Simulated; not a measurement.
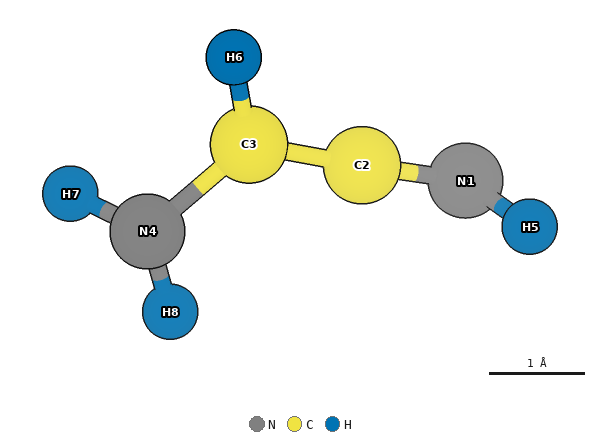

Fig. 1: The starting structure (ball-and-stick view, seen at a tilt; atoms are numbered from 1 in the order of the input). Bond lengths as drawn: C–C 1.31 Å, C–H 1.08 Å, C–N 1.23 to 1.42 Å and H–N 1.01 to 1.02 Å.

## Molecular dynamics of C₂H₄N₂ (part 1 of 2)

- system: C₂H₄N₂
- method: RKS PBE-d4/6-31G*

The geometry comes from this level: PBE0-D4/def2-TZVP. Figures and captions count atoms from 1; the log counts them from 0 in places.

The input:
```yaml
crystal:
  periodic: [false, false, false]
  atoms:
    - {symbol: N, position_ang: [-0.901578, 1.847780, -0.417546]}
    - {symbol: C, position_ang: [-0.177388, 0.906931, -0.109498]}
    - {symbol: C, position_ang: [0.558255, -0.092282, 0.307477]}
    - {symbol: N, position_ang: [0.262923, -1.466349, 0.121919]}
    - {symbol: H, position_ang: [-0.790110, 2.167322, -1.381891]}
    - {symbol: H, position_ang: [1.522435, 0.139876, 0.745678]}
    - {symbol: H, position_ang: [0.249733, -1.959813, 1.006241]}
    - {symbol: H, position_ang: [-0.632071, -1.600566, -0.328179]}
basis:
  gaussian: {orbitals: "6-31G*"}
hamiltonian: {xc: {name: PBE}, dispersion: d4}
md: {timestep: 2 fs, n_steps: 20, ensemble: nvt_langevin, temperature: 300, initial_velocities: maxwell_boltzmann, friction: 0.01, seed: 70}
```

Run on 2 threads of Arm Neoverse V1, 23 GiB of memory available, shared host.

Command:
```bash
dft run in.yaml --threads 2 --pin off --events-out ev --progress --plain --max-ram 4352MiB
```

Log:
```
Functional definition: PBE
  name "PBE"
  cite "Perdew, Burke & Ernzerhof, Phys. Rev. Lett. 77, 3865 (1996) doi:10.1103/PhysRevLett.77.3865"
  parent pbe
  parameter kappa = 0.804
  parameter beta = 0.06672455060314922
  exchange = pbe_x(kappa = kappa, mu = beta*pi^2/3)
  correlation = pbe_c(beta = beta)
862 factors; their error is unknown
mean field evaluation 1: about -5102.2454 eV, gradient 6.4e1 eV
mean field evaluation 2: about -5090.0839 eV, gradient 9.6e1 eV
mean field evaluation 4: about -5110.8180 eV, gradient 4.9e0 eV
mean field evaluation 8: about -5110.8757 eV, gradient 4.7e-2 eV
mean field evaluation 16: about -5110.8220 eV, gradient 2.0e-5 eV
mean field -5110.82202162 eV, -187.8192450548 hartree, gradient 2.0e-5 eV, S^2 0.000000; 0 other end points of the search recorded, 0 dependent functions left out
the calculation of the forces begins
reference -5110.82204246 eV, -187.8192458207 hartree; 15, 15 occupied and 53, 53 virtual orbitals, 862 factors
md step     0: t =     0.00 fs  T =   262.5 K  F+E_penalty+E_count = -5110.93367492 eV  E_kin = 0.271446 eV  (27 SCF iters)
these checks for a lower state are left out or cut short: starts, cluster_reference, orbital_swaps, neighbouring_geometries, increment
862 factors; their error is unknown
mean field -5110.76473400 eV, -187.8171397737 hartree, gradient 1.1e-5 eV, S^2 0.000000; 0 other end points of the search recorded, 0 dependent functions left out
[... from here on the field's lines of each further geometry are left out, up to the last ...]
md step     1: t =     2.00 fs  T =   268.8 K  F+E_penalty+E_count = -5110.87609338 eV  E_kin = 0.277918 eV  (31 SCF iters, 5 dispersion substeps)
md step     2: t =     4.00 fs  T =   206.2 K  F+E_penalty+E_count = -5110.78235522 eV  E_kin = 0.213274 eV  (31 SCF iters, 5 dispersion substeps)
md step     3: t =     6.00 fs  T =   152.4 K  F+E_penalty+E_count = -5110.77961460 eV  E_kin = 0.157622 eV  (31 SCF iters, 5 dispersion substeps)
md step     4: t =     8.00 fs  T =   146.9 K  F+E_penalty+E_count = -5110.73493669 eV  E_kin = 0.151869 eV  (31 SCF iters, 5 dispersion substeps)
md step     5: t =    10.00 fs  T =   276.6 K  F+E_penalty+E_count = -5110.87629762 eV  E_kin = 0.286035 eV  (31 SCF iters, 5 dispersion substeps)
md step     6: t =    12.00 fs  T =   280.7 K  F+E_penalty+E_count = -5110.82762335 eV  E_kin = 0.290279 eV  (31 SCF iters, 5 dispersion substeps)
md step     7: t =    14.00 fs  T =   255.8 K  F+E_penalty+E_count = -5110.78998653 eV  E_kin = 0.264544 eV  (31 SCF iters, 5 dispersion substeps)
md step     8: t =    16.00 fs  T =   224.1 K  F+E_penalty+E_count = -5110.74803018 eV  E_kin = 0.231746 eV  (31 SCF iters, 5 dispersion substeps)
md step     9: t =    18.00 fs  T =   162.8 K  F+E_penalty+E_count = -5110.63205452 eV  E_kin = 0.168298 eV  (30 SCF iters, 5 dispersion substeps)
md step    10: t =    20.00 fs  T =   229.5 K  F+E_penalty+E_count = -5110.73601770 eV  E_kin = 0.237296 eV  (30 SCF iters, 5 dispersion substeps)
md step    11: t =    22.00 fs  T =   204.1 K  F+E_penalty+E_count = -5110.71829044 eV  E_kin = 0.211018 eV  (31 SCF iters, 5 dispersion substeps)
md step    12: t =    24.00 fs  T =   318.2 K  F+E_penalty+E_count = -5110.84412901 eV  E_kin = 0.329069 eV  (31 SCF iters, 5 dispersion substeps)
md step    13: t =    26.00 fs  T =   325.6 K  F+E_penalty+E_count = -5110.84214995 eV  E_kin = 0.336700 eV  (31 SCF iters, 5 dispersion substeps)
md step    14: t =    28.00 fs  T =   333.0 K  F+E_penalty+E_count = -5110.81833933 eV  E_kin = 0.344324 eV  (31 SCF iters, 5 dispersion substeps)
md step    15: t =    30.00 fs  T =   264.2 K  F+E_penalty+E_count = -5110.76363515 eV  E_kin = 0.273206 eV  (31 SCF iters, 5 dispersion substeps)
md step    16: t =    32.00 fs  T =   162.0 K  F+E_penalty+E_count = -5110.63909820 eV  E_kin = 0.167568 eV  (31 SCF iters, 5 dispersion substeps)
md step    17: t =    34.00 fs  T =   218.7 K  F+E_penalty+E_count = -5110.72425441 eV  E_kin = 0.226145 eV  (50 SCF iters, 5 dispersion substeps)
md step    18: t =    36.00 fs  T =   252.9 K  F+E_penalty+E_count = -5110.68469862 eV  E_kin = 0.261494 eV  (31 SCF iters, 5 dispersion substeps)
md step    19: t =    38.00 fs  T =   297.0 K  F+E_penalty+E_count = -5110.80370324 eV  E_kin = 0.307155 eV  (29 SCF iters, 5 dispersion substeps)
the calculation of the forces begins
reference -5110.67138595 eV, -187.8137092961 hartree; 15, 15 occupied and 53, 53 virtual orbitals, 862 factors
862 factors; their error is unknown
mean field evaluation 192: about -5110.6498 eV, gradient 5.5e0 eV
mean field -5110.67136575 eV, -187.8137085538 hartree, gradient 1.2e-5 eV, S^2 0.000000; 1 other end points of the search recorded, 0 dependent functions left out
the calculation of the forces begins
reference -5110.67138595 eV, -187.8137092961 hartree; 15, 15 occupied and 53, 53 virtual orbitals, 862 factors
md step    20: t =    40.00 fs  T =   308.2 K  F+E_penalty+E_count = -5110.78260785 eV  E_kin = 0.318680 eV  (50 SCF iters, 5 dispersion substeps)
```

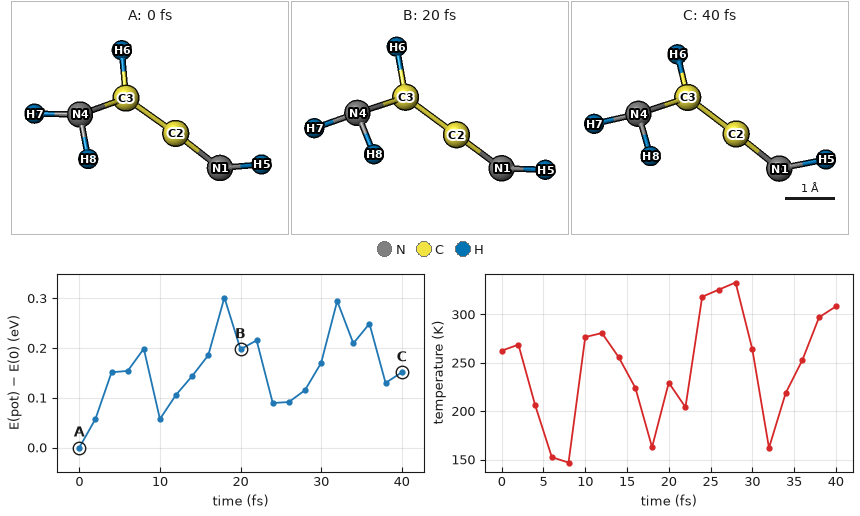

Fig. 2: Frames of the molecular dynamics (ball-and-stick, seen at a tilt) above the curves, on which the letters mark them. The trajectory kept here has 21 frames over 40 fs. The temperature starts at 262 K, ranges from 147 to 333 K and averages 265 K over the second half. The potential energy ends 0.151 eV above its first value. After an unweighted best fit of the last frame on the first, the root-mean-square displacement is 0.09 Å, and H7 has moved furthest (0.15 Å).

```
Total energy: -5110.78262805 eV, -187.8177973680 hartree
Atom 0 at    -0.808938     1.889187    -0.307747 Å, force    -0.664775     2.309332    -1.527793 eV/Å
Atom 1 at    -0.109800     0.895440    -0.171611 Å, force     0.552389    -0.702058     0.065983 eV/Å
Atom 2 at     0.636724    -0.157614     0.066381 Å, force     0.158678    -0.501902     1.101280 eV/Å
Atom 3 at     0.245706    -1.512767    -0.006687 Å, force    -1.548757    -1.200636    -1.330316 eV/Å
Atom 4 at    -0.691230     2.371821    -1.267391 Å, force    -0.391120    -0.657924     1.076943 eV/Å
Atom 5 at     1.583576    -0.001715     0.573563 Å, force     0.444833     0.170355    -0.017784 eV/Å
Atom 6 at     0.106440    -1.970664     0.907713 Å, force     0.179134     0.372929    -0.014156 eV/Å
Atom 7 at    -0.682259    -1.622352    -0.516570 Å, force     1.269618     0.209904     0.645841 eV/Å
Dipole moment:    -0.045563    -0.120700    -0.053944 e Å
```

Trajectory as extended XYZ (Å, eV, eV/Å), 21 frames, from step=0 to step=20:
```
8
Properties=species:S:1:pos:R:3:forces:R:3 step=0 time_fs=0.0 energy=-5110.93368 temperature=262.5
N    -0.9016    1.8478   -0.4175   -1.0134   1.1085   0.1221
C    -0.1774    0.9069   -0.1095    0.3223  -0.3651   0.0718
C     0.5583   -0.0923    0.3075    0.2992  -0.4651   0.2778
N     0.2629   -1.4663    0.1219    0.5459  -0.1571  -0.3406
H    -0.7901    2.1673   -1.3819    0.0182   0.2092  -0.5895
H     1.5224    0.1399    0.7457    0.3729   0.0044   0.1679
H     0.2497   -1.9598    1.0062   -0.0452  -0.2786   0.4960
H    -0.6321   -1.6006   -0.3282   -0.4998  -0.0562  -0.2055
8
Properties=species:S:1:pos:R:3:forces:R:3 step=1 time_fs=2.0 energy=-5110.87609 temperature=268.8
N    -0.9005    1.8552   -0.4047   -0.5412   1.3605  -1.6178
C    -0.1683    0.9074   -0.1135   -0.2112  -0.2227  -0.1521
C     0.5563   -0.1043    0.3072    0.3907   0.4470   0.1191
N     0.2598   -1.4711    0.1186    0.3574  -0.9146   0.5189
H    -0.8107    2.1826   -1.4354   -0.0916  -0.4538   1.3747
H     1.5324    0.2219    0.6905    0.1404  -0.6092   0.1140
H     0.1998   -1.9643    1.0237    0.1615   0.0978  -0.1229
H    -0.6366   -1.6411   -0.3336   -0.2059   0.2949  -0.2339
8
Properties=species:S:1:pos:R:3:forces:R:3 step=2 time_fs=4.0 energy=-5110.78236 temperature=206.2
N    -0.8997    1.8657   -0.3960   -0.0619   0.7732  -1.5243
C    -0.1602    0.9065   -0.1181   -0.8229   0.0697  -0.2923
C     0.5546   -0.1169    0.3073    0.4870   1.3185  -0.0849
N     0.2572   -1.4787    0.1169   -0.2973  -1.3975   0.5219
H    -0.8328    2.1852   -1.4350   -0.0400  -0.4784   1.4968
H     1.5452    0.2818    0.6253   -0.0759  -1.1109   0.1139
H     0.1543   -1.9662    1.0285    0.3014   0.1934  -0.2594
H    -0.6483   -1.6736   -0.3536    0.5096   0.6319   0.0284
8
Properties=species:S:1:pos:R:3:forces:R:3 step=3 time_fs=6.0 energy=-5110.77962 temperature=152.4
N    -0.8999    1.8756   -0.3910    0.2744  -0.3281   0.4270
C    -0.1552    0.9064   -0.1239   -1.1915   0.2436  -0.2351
C     0.5548   -0.1239    0.3076    0.3726   1.5970  -0.3588
N     0.2536   -1.4903    0.1176   -0.0720  -0.9707   0.1995
H    -0.8532    2.1735   -1.3723    0.0405   0.1479  -0.3785
H     1.5568    0.2997    0.5679   -0.0809  -1.2657   0.1858
H     0.1197   -1.9575    1.0190    0.2994  -0.0838   0.2700
H    -0.6374   -1.6880   -0.3684    0.3576   0.6598  -0.1100
8
Properties=species:S:1:pos:R:3:forces:R:3 step=4 time_fs=8.0 energy=-5110.73494 temperature=146.9
N    -0.9011    1.8824   -0.3844    0.4007  -1.2052   2.5557
C    -0.1549    0.9074   -0.1305   -1.1872   0.2115  -0.0678
C     0.5559   -0.1241    0.3082    0.0324   1.1558  -0.6648
N     0.2508   -1.5054    0.1180    0.8322  -0.0406   0.3001
H    -0.8664    2.1705   -1.3186    0.0565   0.8532  -2.5333
H     1.5665    0.2718    0.5227    0.1764  -1.0272   0.3135
H     0.1038   -1.9455    1.0192    0.1587  -0.3276   0.5988
H    -0.6102   -1.6806   -0.3819   -0.4697   0.3800  -0.5024
8
Properties=species:S:1:pos:R:3:forces:R:3 step=5 time_fs=10.0 energy=-5110.87630 temperature=276.6
N    -0.9005    1.8859   -0.3721    0.1789  -0.0262  -0.0278
C    -0.1601    0.9105   -0.1378   -0.5032  -0.3627   0.1877
C     0.5588   -0.1217    0.3075   -0.4149   0.5360  -0.9641
N     0.2506   -1.5201    0.1153    0.7383   0.4560   0.5304
H    -0.8750    2.2025   -1.3590   -0.0320  -0.0023  -0.0038
H     1.5841    0.1987    0.4864    0.4768  -0.5157   0.4251
H     0.0993   -1.9380    1.0384   -0.0235  -0.2253   0.0466
H    -0.6005   -1.6572   -0.4183   -0.4204   0.1402  -0.1940
```

The run behind this (8 atoms in its input) took 18 s of wall time on 2 threads of Arm Neoverse V1. The machine was shared with other jobs. The program was a development build.
